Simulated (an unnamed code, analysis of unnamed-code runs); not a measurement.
# Li2O (Fm-3m): the host for defect calculations, part 2 of 3

Before any defect goes in: Li2O (Fm-3m) at rest, and how it screens a charge.

unnamed code; plane-wave PAW DFT, PBE; relaxation of the host's cell and atoms (the session's first sound run).

So far, mean electronic dielectric tensor: step 3 (dielectric tensors of the host) 2.92.

**4. Defect free supercell relaxed from its symmetric sites**

This step: plane-wave PAW DFT, PBE; relaxation of the defect-free supercell from its symmetric sites (unnamed code).

System of this step: Li2O (Fm-3m). The cell holds 72 atoms: 48 Li and 24 O. Its edges and angles: a = 10.343 Å, b = 6.542 Å, c = 9.251 Å, α = 90.0°, β = 90.0°, γ = 108.4°.

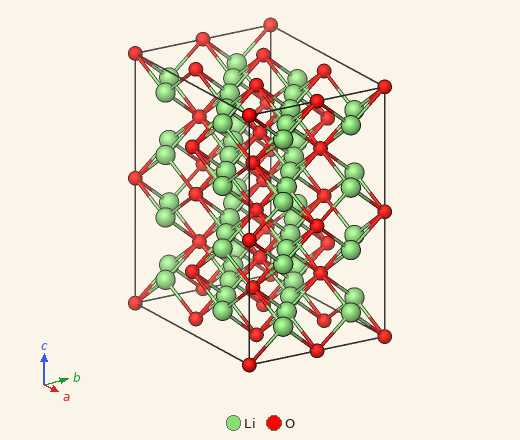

The cell of this step (lithium green, oxygen red). Some periodic images of atoms are drawn too.

pristine.symmetric/input.yaml reads:

```yaml
crystal:
  lattice:
    - [9.2514686808, 4.6257343404, 0.0]
    - [-4.6257343404, 4.6257343404, 0.0]
    - [0.0, 0.0, 9.2514686808]
  atoms:
    - { symbol: Li, position: [0.0, 0.25, 0.125] }
    - { symbol: Li, position: [0.0, 0.75, 0.125] }
    - { symbol: Li, position: [0.1666666667, 0.0833333333, 0.375] }
    - { symbol: Li, position: [0.1666666667, 0.5833333333, 0.375] }
    - { symbol: Li, position: [0.3333333333, 0.4166666667, 0.125] }
    - { symbol: Li, position: [0.3333333333, 0.9166666667, 0.125] }
    - { symbol: Li, position: [0.5, 0.25, 0.375] }
    - { symbol: Li, position: [0.5, 0.75, 0.375] }
    - { symbol: Li, position: [0.6666666667, 0.0833333333, 0.125] }
    - { symbol: Li, position: [0.6666666667, 0.5833333333, 0.125] }
    - { symbol: Li, position: [0.8333333333, 0.4166666667, 0.375] }
    - { symbol: Li, position: [0.8333333333, 0.9166666667, 0.375] }
    - { symbol: Li, position: [0.0, 0.25, 0.375] }
    - { symbol: Li, position: [0.0, 0.75, 0.375] }
    - { symbol: Li, position: [0.1666666667, 0.0833333333, 0.125] }
    - { symbol: Li, position: [0.1666666667, 0.5833333333, 0.125] }
    - { symbol: Li, position: [0.3333333333, 0.4166666667, 0.375] }
    - { symbol: Li, position: [0.3333333333, 0.9166666667, 0.375] }
    - { symbol: Li, position: [0.5, 0.25, 0.125] }
    - { symbol: Li, position: [0.5, 0.75, 0.125] }
    - { symbol: Li, position: [0.6666666667, 0.0833333333, 0.375] }
    - { symbol: Li, position: [0.6666666667, 0.5833333333, 0.375] }
    - { symbol: Li, position: [0.8333333333, 0.4166666667, 0.125] }
    - { symbol: Li, position: [0.8333333333, 0.9166666667, 0.125] }
    - { symbol: O, position: [0.0, 0.0, 0.0] }
    - { symbol: O, position: [0.0, 0.5, 0.0] }
    - { symbol: O, position: [0.1666666667, 0.3333333333, 0.25] }
    - { symbol: O, position: [0.1666666667, 0.8333333333, 0.25] }
    - { symbol: O, position: [0.3333333333, 0.1666666667, 0.0] }
    - { symbol: O, position: [0.3333333333, 0.6666666667, 0.0] }
    - { symbol: O, position: [0.5, 0.0, 0.25] }
    - { symbol: O, position: [0.5, 0.5, 0.25] }
    - { symbol: O, position: [0.6666666667, 0.3333333333, 0.0] }
    - { symbol: O, position: [0.6666666667, 0.8333333333, 0.0] }
    - { symbol: O, position: [0.8333333333, 0.1666666667, 0.25] }
    - { symbol: O, position: [0.8333333333, 0.6666666667, 0.25] }
    - { symbol: Li, position: [0.0, 0.25, 0.625] }
    - { symbol: Li, position: [0.0, 0.75, 0.625] }
    - { symbol: Li, position: [0.1666666667, 0.0833333333, 0.875] }
    - { symbol: Li, position: [0.1666666667, 0.5833333333, 0.875] }
    - { symbol: Li, position: [0.3333333333, 0.4166666667, 0.625] }
    - { symbol: Li, position: [0.3333333333, 0.9166666667, 0.625] }
    - { symbol: Li, position: [0.5, 0.25, 0.875] }
    - { symbol: Li, position: [0.5, 0.75, 0.875] }
    - { symbol: Li, position: [0.6666666667, 0.0833333333, 0.625] }
    - { symbol: Li, position: [0.6666666667, 0.5833333333, 0.625] }
    - { symbol: Li, position: [0.8333333333, 0.4166666667, 0.875] }
    - { symbol: Li, position: [0.8333333333, 0.9166666667, 0.875] }
    - { symbol: Li, position: [0.0, 0.25, 0.875] }
    - { symbol: Li, position: [0.0, 0.75, 0.875] }
    - { symbol: Li, position: [0.1666666667, 0.0833333333, 0.625] }
    - { symbol: Li, position: [0.1666666667, 0.5833333333, 0.625] }
    - { symbol: Li, position: [0.3333333333, 0.4166666667, 0.875] }
    - { symbol: Li, position: [0.3333333333, 0.9166666667, 0.875] }
    - { symbol: Li, position: [0.5, 0.25, 0.625] }
    - { symbol: Li, position: [0.5, 0.75, 0.625] }
    - { symbol: Li, position: [0.6666666667, 0.0833333333, 0.875] }
    - { symbol: Li, position: [0.6666666667, 0.5833333333, 0.875] }
    - { symbol: Li, position: [0.8333333333, 0.4166666667, 0.625] }
    - { symbol: Li, position: [0.8333333333, 0.9166666667, 0.625] }
    - { symbol: O, position: [0.0, 0.0, 0.5] }
    - { symbol: O, position: [0.0, 0.5, 0.5] }
    - { symbol: O, position: [0.1666666667, 0.3333333333, 0.75] }
    - { symbol: O, position: [0.1666666667, 0.8333333333, 0.75] }
    - { symbol: O, position: [0.3333333333, 0.1666666667, 0.5] }
    - { symbol: O, position: [0.3333333333, 0.6666666667, 0.5] }
    - { symbol: O, position: [0.5, 0.0, 0.75] }
    - { symbol: O, position: [0.5, 0.5, 0.75] }
    - { symbol: O, position: [0.6666666667, 0.3333333333, 0.5] }
    - { symbol: O, position: [0.6666666667, 0.8333333333, 0.5] }
    - { symbol: O, position: [0.8333333333, 0.1666666667, 0.75] }
    - { symbol: O, position: [0.8333333333, 0.6666666667, 0.75] }
basis:
  ecutwfc: 420
  xc_grid: 2
hamiltonian:
  xc: pbe
kpoints:
  mp_grid: { grid: [1, 1, 1] }
scf:
  occupations: { method: fermi_dirac, width: 0.01 }
  max_iter: 80
output:
  forces: true
relax:
  f_tol: 0.01
  max_steps: 60
  escape_saddle: false
checkpoint:
  write: "../pristine.symmetric.run"
  compress: false
  write_wavefunctions: false
  write_every: 100000
```

Command:

```sh
dft run input.yaml --threads 4 --pin off --max-ram 7536MiB --backend cpu --events-out ev --progress --plain --runs-dir out
```

Numbers of over 12 decimals in the logs are rounded to 6 here.

Output:

```text
[...]
Crystal: 72 atoms, lattice volume = 593.873 Å³
Basis set: ecut = 420 eV, 11589 PW (Γ), exchange–correlation on 144×90×128 points (8 copies of the dense FFT grid, shifted against one another)
Bands: 216, of which v1, the nominal top of the filled ones, is band 144 counted from 1 (143 counted from 0)
Symmetry: 192 space group operations
[...]
k-points: 1
[...]
SCF iter   1: F=—  HF=-23515.098194 eV  |F-HF|=—  |Δ(HF+E_count)|=         —  Δρ=2.98e-3  dr2=4.22e-2  ethr=1.77e-3  ⟨swp⟩=5.0  Hψ=842  notcnv=0  defer=29
[...]
SCF iter   6: F=-23515.086079 eV  HF=-23515.086079 eV  |F-HF|=2.78e-8  |Δ(HF+E_count)|=   2.82e-7  Δρ=1.61e-6  dr2=1.67e-8  ethr=8.44e-11  ⟨swp⟩=2.0  Hψ=503  notcnv=0
SCF 1 converged in 6 iterations: F = -23515.086079 eV  dr2 = 1.67e-8
[...]
relax step   1: F+E_penalty+E_count = -23515.08607865 eV  Δ(F+E_penalty+E_count) = +0.000e0 eV  max|allowed force component| = 5.187e-2 eV/Å  Δτ_max = 0.0000 Å  (6 SCF iters, dr2 threshold 2.50e-6 eV, accepted)
[...]
relax step   2: F+E_penalty+E_count = -23515.09082649 eV  Δ(F+E_penalty+E_count) = -4.748e-3 eV  max|allowed force component| = 3.662e-2 eV/Å  Δτ_max = 0.0022 Å  (6 SCF iters, dr2 threshold 1.68e-7 eV, accepted)
SCF iter   1: F=—  HF=-23515.096257 eV  |F-HF|=—  |Δ(HF+E_count)|=         —  Δρ=6.65e-4  dr2=1.58e-3  ethr=5.41e-6  ⟨swp⟩=5.0  Hψ=568  notcnv=0  defer=65
[...]
SCF iter   6: F=-23515.095542 eV  HF=-23515.095542 eV  |F-HF|=1.46e-10  |Δ(HF+E_count)|=   4.52e-9  Δρ=2.80e-7  dr2=3.08e-10  ethr=1.00e-12  ⟨swp⟩=1.0  Hψ=464  notcnv=0
SCF 3 converged in 6 iterations: F = -23515.095542 eV  dr2 = 3.08e-10
relax step   3: F+E_penalty+E_count = -23515.09554211 eV  Δ(F+E_penalty+E_count) = -4.716e-3 eV  max|allowed force component| = 4.628e-6 eV/Å  Δτ_max = 0.0054 Å  (6 SCF iters, accepted)
SCF converged after 6 iterations
Free energy (F): -23515.095542 eV
[...]
Internal energy: -23515.095542 eV  (E = F + TS)
E sigma→0 (E₀):  -23515.095542 eV
Fermi energy:    5.433892 eV
[...]
--- Relaxed structure (3 steps of the walk, 3 accepted, 0 SCFs on fresh bases) ---
  F+E_penalty+E_count = -23515.09554211 eV   max|allowed force component| = 4.628e-6 eV/Å
  atoms:
    - { symbol: Li, position: [0.0, 0.25, 0.124178] }
    - { symbol: Li, position: [0.0, 0.75, 0.124178] }
    - { symbol: Li, position: [0.166667, 0.083333, 0.374178] }
    - { symbol: Li, position: [0.166667, 0.583333, 0.374178] }
    - { symbol: Li, position: [0.333333, 0.416667, 0.124178] }
    - { symbol: Li, position: [0.333333, 0.916667, 0.124178] }
    - { symbol: Li, position: [0.5, 0.25, 0.374178] }
    - { symbol: Li, position: [0.5, 0.750000, 0.374178] }
    - { symbol: Li, position: [0.666667, 0.083333, 0.124178] }
    - { symbol: Li, position: [0.666667, 0.583333, 0.124178] }
    - { symbol: Li, position: [0.833333, 0.416667, 0.374178] }
    - { symbol: Li, position: [0.833333, 0.916667, 0.374178] }
    - { symbol: Li, position: [0.0, 0.25, 0.375822] }
    - { symbol: Li, position: [0.0, 0.75, 0.375822] }
    - { symbol: Li, position: [0.166667, 0.083333, 0.125822] }
    - { symbol: Li, position: [0.166667, 0.583333, 0.125822] }
    - { symbol: Li, position: [0.333333, 0.416667, 0.375822] }
    - { symbol: Li, position: [0.333333, 0.916667, 0.375822] }
    - { symbol: Li, position: [0.5, 0.25, 0.125822] }
    - { symbol: Li, position: [0.5, 0.750000, 0.125822] }
    - { symbol: Li, position: [0.666667, 0.083333, 0.375822] }
    - { symbol: Li, position: [0.666667, 0.583333, 0.375822] }
    - { symbol: Li, position: [0.833333, 0.416667, 0.125822] }
    - { symbol: Li, position: [0.833333, 0.916667, 0.125822] }
    - { symbol: O, position: [0, 0, 0] }
    - { symbol: O, position: [0.0, 0.5, 0] }
    - { symbol: O, position: [0.166667, 0.333333, 0.250000] }
    - { symbol: O, position: [0.166667, 0.833333, 0.250000] }
    - { symbol: O, position: [0.333333, 0.166667, 0] }
    - { symbol: O, position: [0.333333, 0.666667, 0] }
    - { symbol: O, position: [0.5, 0.0, 0.250000] }
    - { symbol: O, position: [0.5, 0.5, 0.250000] }
    - { symbol: O, position: [0.666667, 0.333333, 0] }
    - { symbol: O, position: [0.666667, 0.833333, 0] }
    - { symbol: O, position: [0.833333, 0.166667, 0.250000] }
    - { symbol: O, position: [0.833333, 0.666667, 0.250000] }
    - { symbol: Li, position: [0.0, 0.25, 0.624178] }
    - { symbol: Li, position: [0.0, 0.75, 0.624178] }
    - { symbol: Li, position: [0.166667, 0.083333, 0.874178] }
    - { symbol: Li, position: [0.166667, 0.583333, 0.874178] }
    - { symbol: Li, position: [0.333333, 0.416667, 0.624178] }
    - { symbol: Li, position: [0.333333, 0.916667, 0.624178] }
    - { symbol: Li, position: [0.5, 0.25, 0.874178] }
    - { symbol: Li, position: [0.5, 0.750000, 0.874178] }
    - { symbol: Li, position: [0.666667, 0.083333, 0.624178] }
    - { symbol: Li, position: [0.666667, 0.583333, 0.624178] }
    - { symbol: Li, position: [0.833333, 0.416667, 0.874178] }
    - { symbol: Li, position: [0.833333, 0.916667, 0.874178] }
    - { symbol: Li, position: [0.0, 0.25, 0.875822] }
    - { symbol: Li, position: [0.0, 0.75, 0.875822] }
    - { symbol: Li, position: [0.166667, 0.083333, 0.625822] }
    - { symbol: Li, position: [0.166667, 0.583333, 0.625822] }
    - { symbol: Li, position: [0.333333, 0.416667, 0.875822] }
    - { symbol: Li, position: [0.333333, 0.916667, 0.875822] }
    - { symbol: Li, position: [0.5, 0.25, 0.625822] }
    - { symbol: Li, position: [0.5, 0.750000, 0.625822] }
    - { symbol: Li, position: [0.666667, 0.083333, 0.875822] }
    - { symbol: Li, position: [0.666667, 0.583333, 0.875822] }
    - { symbol: Li, position: [0.833333, 0.416667, 0.625822] }
    - { symbol: Li, position: [0.833333, 0.916667, 0.625822] }
    - { symbol: O, position: [0, 0, 0.500000] }
    - { symbol: O, position: [0.0, 0.5, 0.500000] }
    - { symbol: O, position: [0.166667, 0.333333, 0.750000] }
    - { symbol: O, position: [0.166667, 0.833333, 0.750000] }
    - { symbol: O, position: [0.333333, 0.166667, 0.500000] }
    - { symbol: O, position: [0.333333, 0.666667, 0.500000] }
    - { symbol: O, position: [0.5, 0.0, 0.750000] }
    - { symbol: O, position: [0.5, 0.5, 0.750000] }
    - { symbol: O, position: [0.666667, 0.333333, 0.500000] }
    - { symbol: O, position: [0.666667, 0.833333, 0.500000] }
    - { symbol: O, position: [0.833333, 0.166667, 0.750000] }
    - { symbol: O, position: [0.833333, 0.666667, 0.750000] }
```

Elapsed: 7.1 s, on 4 threads of Intel Xeon Platinum 8488C (Sapphire Rapids), shared host; peak memory 0.76 GiB.

Step by step:

```
step  energy less that of the first step (eV)  largest force component (eV/Å)
   1                                   0.0000                          0.0519
   2                                  -0.0047                          0.0366
   3                                  -0.0095                          0.0000
```

Forces are held to the 192 operations that the run works with; a distortion that breaks them can't arise in this run.

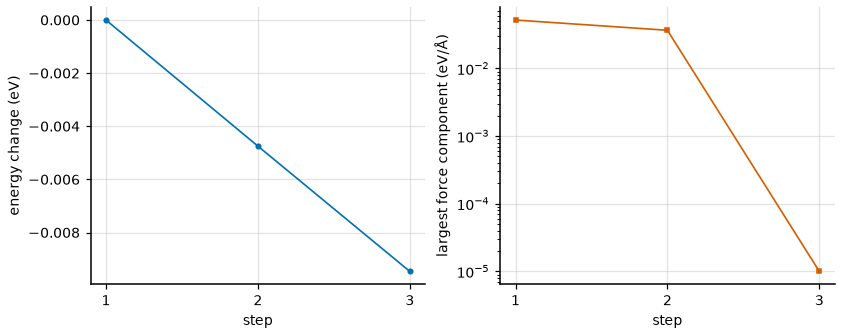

Energy and largest force along the relaxation.

(Part 2 of 3 ends here.)

[Logs are printed without paths, hosts, clocks, repeated set-up lines and the standing remarks that a program may print on its own settings, such as how far it seeks lower states.]

[Hosts, paths, dates, database ids (printed as entryN), source tags and the programs' standing remarks are cut or masked in the printed files.]

[Runs of the host that timed out are not shown.]

[For some hosts the program warned that the k-mesh of the response run may be too coarse for force constants and the static dielectric constant; such warnings are not always shown.]
